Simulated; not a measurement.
This input was run:

```
crystal:
  lattice:
    - [4.89320432, 0.0, 0.0]
    - [-2.44660216, 4.23763925, 0.0]
    - [0.0, 0.0, 8.16603966]
  atoms:
    - { symbol: Eu, position: [0.0, 0.0, 0.0], spin: 7.0 }
    - { symbol: Eu, position: [0.0, 0.0, 0.5], spin: 7.0 }
    - { symbol: Ag, position: [0.3333333333, 0.6666666667, 0.75] }
    - { symbol: Ag, position: [0.6666666667, 0.3333333333, 0.25] }
    - { symbol: Bi, position: [0.3333333333, 0.6666666667, 0.25] }
    - { symbol: Bi, position: [0.6666666667, 0.3333333333, 0.75] }
basis:
  ecutwfc: 420
kpoints:
  mp_grid: { grid: [6, 6, 2] }
hamiltonian:
  xc: pbe
scf:
  occupations: { method: gaussian, width: 0.1 }
  lower_state_search: "off"
output:
  forces: true
  stress: true
  eigenvalues: true
  populations: true
  hubbard: { sites: [{ species: Eu, l: f }] }
magnetization:
  spin_polarized: true
```

Launched with:
```bash
dft run input.yaml --threads 8 --pin off --max-ram 14336MiB --backend cpu --events-out ev --progress --plain --runs-dir out
```

How will the Eu f shell be filled?

Counting eigenvalues over 0.6 as filled, Eu has 7 filled f states (f⁷), 7 up and 0 down; the eigenvalues sum to 6.9.

The run may have settled in a state above the lowest, so this need not be the ground state. The k mesh is coarse for this system. Spin-orbit coupling is left out, which matters for Bi and Eu. Open shells can settle in several states, and this one need not be the lowest.

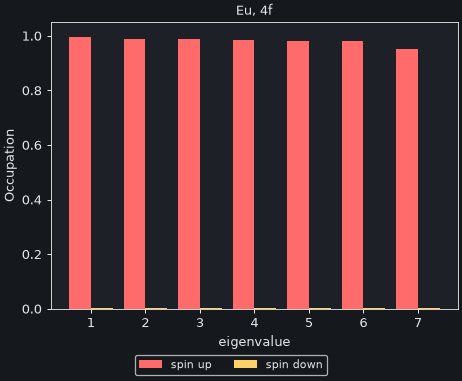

Eigenvalues of the local occupation matrix of the f shell (Löwdin-orthogonalised atomic projectors).

The PBE single point behind this (6 atoms in its input) took 7 s (wall time) on 8 threads of Arm Neoverse V1, with a peak memory of 0.98 GiB. The host was shared with other jobs. The program was a development build.
